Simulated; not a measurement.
# Single-point calculation, with input and output: AlCu

System: AlCu (C2/m, 10 atoms in the cell).
Method: DFT PBE, scalar-relativistic, plane waves, PAW, no spin polarisation.

The structure derives from an entry of the Crystallography Open Database. Figures and captions count atoms from 1; the log counts them from 0 in places.

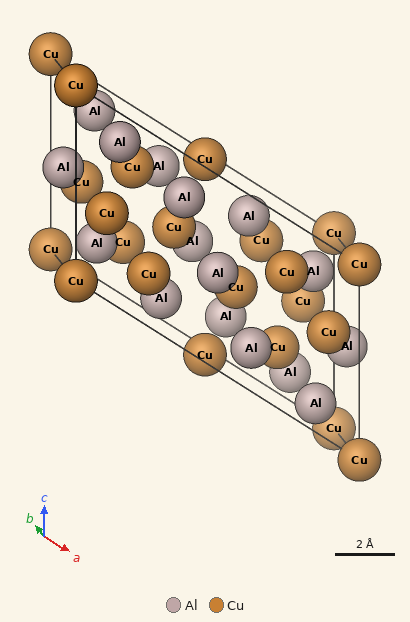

Fig. 1: The input geometry (spheres-only view of the cell 2 times as large as that of the calculation, set on its symmetry axes, seen slightly off an axis). An atom can appear more than once, as a periodic image.

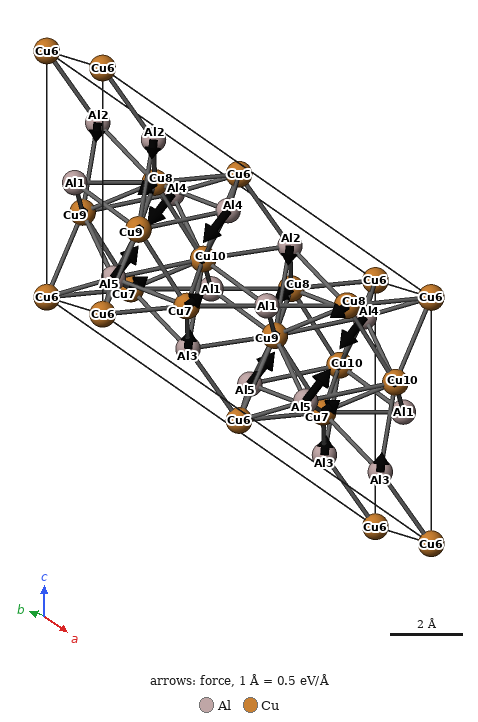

Fig. 2: Forces on the atoms as black arrows (ball-and-stick view of the cell 2 times as large as that of the calculation, set on its symmetry axes, seen slightly off an axis; atoms are numbered from 1 in the order of the input). The largest act on Al4, Al5 (0.58 eV/Å); Cu7, Cu8 (0.31 eV/Å); Al2, Al3 (0.28 eV/Å). The geometry is not a stationary point of this energy.

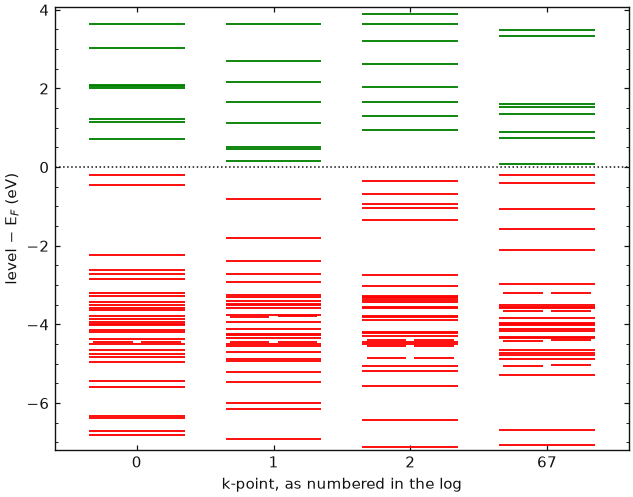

Fig. 3: Kohn–Sham levels near the Fermi level (dotted) at the few k-points that the log prints; levels within 0.02 eV of each other stand side by side. The system is metallic on the full mesh.

The input and output of the run follow.

The input
```yaml
crystal:
  lattice:
    - [6.0326693261, -2.0525, 0.0]
    - [6.0326693261, 2.0525, 0.0]
    - [-3.9605040429, 0.0, 5.6660371475]
  atoms:
    - { symbol: Al, position: [0.5, 0.5, 0.5] }
    - { symbol: Al, position: [0.155, 0.155, 0.853] }
    - { symbol: Al, position: [0.845, 0.845, 0.147] }
    - { symbol: Al, position: [0.382, 0.382, 0.777] }
    - { symbol: Al, position: [0.618, 0.618, 0.223] }
    - { symbol: Cu, position: [0.0, 0.0, 0.0] }
    - { symbol: Cu, position: [0.256, 0.256, 0.272] }
    - { symbol: Cu, position: [0.744, 0.744, 0.728] }
    - { symbol: Cu, position: [0.109, 0.109, 0.446] }
    - { symbol: Cu, position: [0.891, 0.891, 0.554] }
basis:
  ecutwfc: 420
kpoints:
  mp_grid: { grid: [6, 6, 6] }
hamiltonian:
  xc: pbe
scf:
  occupations: { method: gaussian, width: 0.1 }
output:
  forces: true
  stress: true
  eigenvalues: true
```

Launch command:
```bash
dft run input.yaml --threads 2 --pin off --max-ram 5120MiB --backend cpu --events-out ev --progress --plain --runs-dir out
```

Log
```
Engine: dft, x86_64-unknown-linux-gnu
Pseudopotentials: kind: paw
Pseudopotential: Al, paw, valence charge 3, recommended cutoff 420 eV (normal), Al.paw
Pseudopotential: Cu, paw, valence charge 19, recommended cutoff 420 eV (normal), Cu.paw
Functional definition: PBE
  parameter kappa = 0.804
  parameter beta = 0.06672455060314922
  exchange = pbe_x(kappa = kappa, mu = beta*pi^2/3)
  correlation = pbe_c(beta = beta)
Crystal: 10 atoms, lattice volume = 140.314 Å³
Basis set: ecut = 420 eV, 2765 PW (Γ), exchange–correlation on 90×90×96 points (8 copies of the dense FFT grid, shifted against one another)
Bands: 66, of which v1, the nominal top of the filled ones, is band 55 counted from 1 (54 counted from 0)
Symmetry: 4 space group operations
Space group: C2/m (ITA 12), of the structure as read, at distance tolerance 5.2e-5 Å
k-points: 68 of 216
Non-local potential: Al, projectors of the file, l = 0: 2, l = 1: 2, l = 2: 1
Non-local potential: Cu, projectors of the file, l = 0: 3, l = 1: 2, l = 2: 3, l = 3: 1
PAW form: soft (Blöchl's): semilocal exchange-correlation on the pseudo side does not see the compensation charge
PAW one-centre angular grid: Al, 110 points (default); XC on 64 Gauss nodes
PAW one-centre angular grid: Cu, 590 points (default); XC on 64 Gauss nodes
Initial density: superposition of atomic densities (neutral atoms: chi_scale 0, normalization atom), corrected by the library's trained network
Initial wavefunctions: pseudopotential atomic-orbital guess
Functional: x = pbe(κ = 0.804, μ = 0.2195149727645171), c = pbe(β = 0.06672455060314922)
SCF iter   1: F=—  HF=-35815.510936 eV  |F-HF|=—  |Δ(HF+E_count)|=         —  Δρ=2.92e-3  dr2=9.51e-3  ethr=1.77e-3  ⟨swp⟩=6.9  Hψ=17998  notcnv=0  defer=49
preconditioner: auto → Kerker (q_TF=auto, 2.620 Å⁻¹)  [metal: Δε(μ)=0.002 eV  Ē_g=7.425 eV  σ=0.100 eV  W_gap=0.01  n_scr=46 (ndim 8)  ℏωp=26.2 eV  f_vac=0.000  D(μ)=2.41/eV (n_scr^D=10)]
SCF iter   2: F=—  HF=-35815.510631 eV  |F-HF|=—  |Δ(HF+E_count)|=   3.05e-4  Δρ=1.15e-3  dr2=2.48e-3  ethr=8.65e-6  ⟨swp⟩=2.0  Hψ=7228  notcnv=0  defer=63
SCF iter   3: F=—  HF=-35815.510457 eV  |F-HF|=—  |Δ(HF+E_count)|=   1.75e-4  Δρ=7.38e-4  dr2=1.27e-3  ethr=2.25e-6  ⟨swp⟩=2.5  Hψ=6885  notcnv=0  defer=63
SCF iter   4: F=—  HF=-35815.510281 eV  |F-HF|=—  |Δ(HF+E_count)|=   1.75e-4  Δρ=1.58e-4  dr2=1.32e-4  ethr=1.16e-6  ⟨swp⟩=2.3  Hψ=6236  notcnv=0  defer=63
SCF iter   5: F=—  HF=-35815.510261 eV  |F-HF|=—  |Δ(HF+E_count)|=   2.01e-5  Δρ=1.83e-4  dr2=3.61e-5  ethr=1.20e-7  ⟨swp⟩=2.0  Hψ=6427  notcnv=0  defer=63
SCF iter   6: F=—  HF=-35815.510250 eV  |F-HF|=—  |Δ(HF+E_count)|=   1.06e-5  Δρ=8.72e-5  dr2=8.04e-6  ethr=3.29e-8  ⟨swp⟩=2.0  Hψ=6296  notcnv=0  defer=63
SCF iter   7: F=—  HF=-35815.510249 eV  |F-HF|=—  |Δ(HF+E_count)|=   1.08e-6  Δρ=1.92e-5  dr2=5.39e-7  ethr=7.31e-9  ⟨swp⟩=2.0  Hψ=6148  notcnv=0  defer=63
SCF iter   8: F=-35815.510249 eV  HF=-35815.510249 eV  |F-HF|=5.61e-8  |Δ(HF+E_count)|=   4.65e-9  Δρ=5.23e-6  dr2=4.14e-8  ethr=9.09e-11  ⟨swp⟩=7.7  Hψ=19325  notcnv=0
SCF 1 converged in 8 iterations: F = -35815.510249 eV  dr2 = 4.14e-8
  greatest PAW one-centre occupation: 1.000 electrons in one spin orbital (limit 2), on the Cu atom at site 9 (counted from 0), in its partial waves of l = 0
SCF converged after 8 iterations
Free energy (F): -35815.510249 eV
Harris-Foulkes:  -35815.510249 eV  (|F-HF|=5.61e-8)
Internal energy: -35815.498062 eV  (E = F + TS)
E sigma→0 (E₀):  -35815.504155 eV
Entropy (-TS):   -0.012188 eV (-1.219 meV/atom)
Fermi energy:    11.998442 eV
--- Per-component energies (eV) ---
  E_band       = -2240.777804
  E_kinetic    = 1615.736985
  E_local      = -28289.216353  (includes V_loc(G=0)·N_el)
  E_nonlocal   = 1979.952106
  E_hartree    = 12714.767068
  E_xc         = -651.032981
  E_vxc        = -728.891867  (∫ρ·V_xc dr)
  E_paw        = -10634.838274  (= ΣΔE_a)
  E_vpaw       = -2247.901450  (= ΣTr[D̂ρ^β])
  E_aug_tail   = 0.001411  (compensation charges beyond the density's cutoff)
  E_ewald      = -12550.868025
  E_smearing   = -0.012188  (= −TS)
  E_closure    = 0.000000  (closes the sum)
  Σ components = -35815.510249   (vs F -35815.510249, Δ=0.00e0)
--- Forces (eV/Å), atoms counted from 1 ---
  atom   1  Al    -0.00000000     0.00000000     0.00000000
  atom   2  Al     0.13683031     0.00000000    -0.24440873
  atom   3  Al    -0.13683031    -0.00000000     0.24440873
  atom   4  Al    -0.05943195     0.00000000    -0.57875952
  atom   5  Al     0.05943195    -0.00000000     0.57875952
  atom   6  Cu     0.00000000     0.00000000     0.00000000
  atom   7  Cu     0.12220789    -0.00000000     0.28102242
  atom   8  Cu    -0.12220789     0.00000000    -0.28102242
  atom   9  Cu     0.05480241     0.00000000     0.06831656
  atom  10  Cu    -0.05480241     0.00000000    -0.06831656
  max |Σ_I F_I| component: 5.55e-17 eV/Å
--- Stress (GPa, compression-positive) ---
        0.372905       0.000000       1.346298
        0.000000       0.151787      -0.000000
        1.346298      -0.000000       1.641514
  P = ⅓ Tr σ = 0.7221 GPa (7.221 kbar)
--- Band table (eV; the first three rows and the last of 68) ---
  k-point 0: bands = ["-101.7463", "-101.7314", "-101.7312", "-101.5876", "-101.5875", "-59.1779", "-59.1245", "-59.1148", "-59.0845", "-59.0842", "-59.0699", "-59.0682", "-59.0665", "-59.0552", "-58.9696", "-58.9693", "-58.9508", "-58.9473", "-58.9265", "-58.9249", "1.1961", "5.1753", "5.2805", "5.6180", "5.6720", "6.4102", "6.5491", "7.0357", "7.1629", "7.2556", "7.3443", "7.5103", "7.5602", "7.5634", "7.6177", "7.8128", "7.8670", "7.9817", "8.0114", "8.0603", "8.1373", "8.2187", "8.3682", "8.4191", "8.5023", "8.5608", "8.7155", "8.7890", "9.1482", "9.2922", "9.3942", "9.7641", "11.5463", "11.7907", "12.7201", "13.1577", "13.2301", "14.0121", "14.0712", "14.0984", "15.0394", "15.6359", "18.0365", "18.0812", "18.1769", "18.4658"]
  k-point 1: bands = ["-101.7463", "-101.7314", "-101.7312", "-101.5876", "-101.5875", "-59.1779", "-59.1246", "-59.1147", "-59.0845", "-59.0842", "-59.0697", "-59.0682", "-59.0665", "-59.0553", "-58.9696", "-58.9693", "-58.9507", "-58.9475", "-58.9265", "-58.9250", "1.3255", "4.2635", "5.0802", "5.8485", "6.0075", "6.5285", "6.7963", "7.0662", "7.1147", "7.2977", "7.4490", "7.5033", "7.5596", "7.5641", "7.6584", "7.7259", "7.7659", "7.8843", "8.0597", "8.1971", "8.2158", "8.2265", "8.4120", "8.4932", "8.5286", "8.5912", "8.6883", "8.7566", "9.0848", "9.2776", "9.6019", "10.1932", "11.1845", "12.1435", "12.4668", "12.5040", "13.1227", "13.6610", "14.1523", "14.6984", "15.6451", "16.2441", "16.6880", "17.0906", "17.3486", "17.8384"]
  k-point 2: bands = ["-101.7463", "-101.7314", "-101.7311", "-101.5876", "-101.5875", "-59.1779", "-59.1249", "-59.1146", "-59.0845", "-59.0842", "-59.0694", "-59.0680", "-59.0666", "-59.0555", "-58.9696", "-58.9693", "-58.9505", "-58.9478", "-58.9264", "-58.9250", "1.7084", "3.2322", "4.8820", "5.5732", "6.4315", "6.8057", "6.9514", "7.1525", "7.1576", "7.4541", "7.4605", "7.4935", "7.5452", "7.5968", "7.6088", "7.6919", "7.7683", "7.8001", "8.1130", "8.1795", "8.2183", "8.4045", "8.4524", "8.5613", "8.6259", "8.6643", "8.6869", "8.7295", "8.9649", "9.2587", "10.6593", "10.9522", "11.0639", "11.3164", "11.6443", "12.9362", "13.3019", "13.6479", "14.0412", "14.6311", "15.2047", "15.6497", "15.8886", "16.5286", "17.0672", "17.7662"]
  k-point 67: bands = ["-101.7463", "-101.7313", "-101.7312", "-101.5876", "-101.5875", "-59.1779", "-59.1245", "-59.1148", "-59.0845", "-59.0842", "-59.0699", "-59.0681", "-59.0665", "-59.0552", "-58.9695", "-58.9695", "-58.9502", "-58.9479", "-58.9264", "-58.9250", "2.3006", "2.3971", "4.9292", "5.3265", "6.7164", "6.9480", "6.9611", "7.1271", "7.2236", "7.2765", "7.3466", "7.5879", "7.5949", "7.6412", "7.6808", "7.8289", "7.8877", "7.9911", "8.0194", "8.0405", "8.1546", "8.3403", "8.3523", "8.4223", "8.4437", "8.4875", "8.7942", "8.8032", "9.0309", "9.8975", "10.4356", "10.9437", "11.5859", "11.7955", "12.0734", "12.7424", "12.9034", "13.3553", "13.5273", "13.6116", "15.3269", "15.4824", "16.2034", "16.6650", "17.4746", "17.9686"]
```

Results in brief

```json
{"quantity": "outcome", "value": "converged"}
{"quantity": "space group (tolerance 0.01 Å)", "value": "C2/m (12)"}
{"quantity": "electrons treated", "value": "110"}
{"quantity": "free energy", "value": "−35815.5102 eV"}
{"quantity": "Fermi energy", "value": "11.998 eV"}
{"quantity": "gap on the k-point mesh", "value": "none (metallic)"}
{"quantity": "pressure", "value": "0.72 GPa"}
{"quantity": "largest force (length of the vector)", "value": "0.582 eV/Å"}
{"quantity": "hardware", "value": "2 threads of Intel Xeon @ 2.60GHz (Ice Lake), 24 GiB of memory available, shared host"}
{"quantity": "wall time", "value": "15 s (CPU time 30 s)"}
{"quantity": "peak memory", "value": "0.81 GiB"}
```
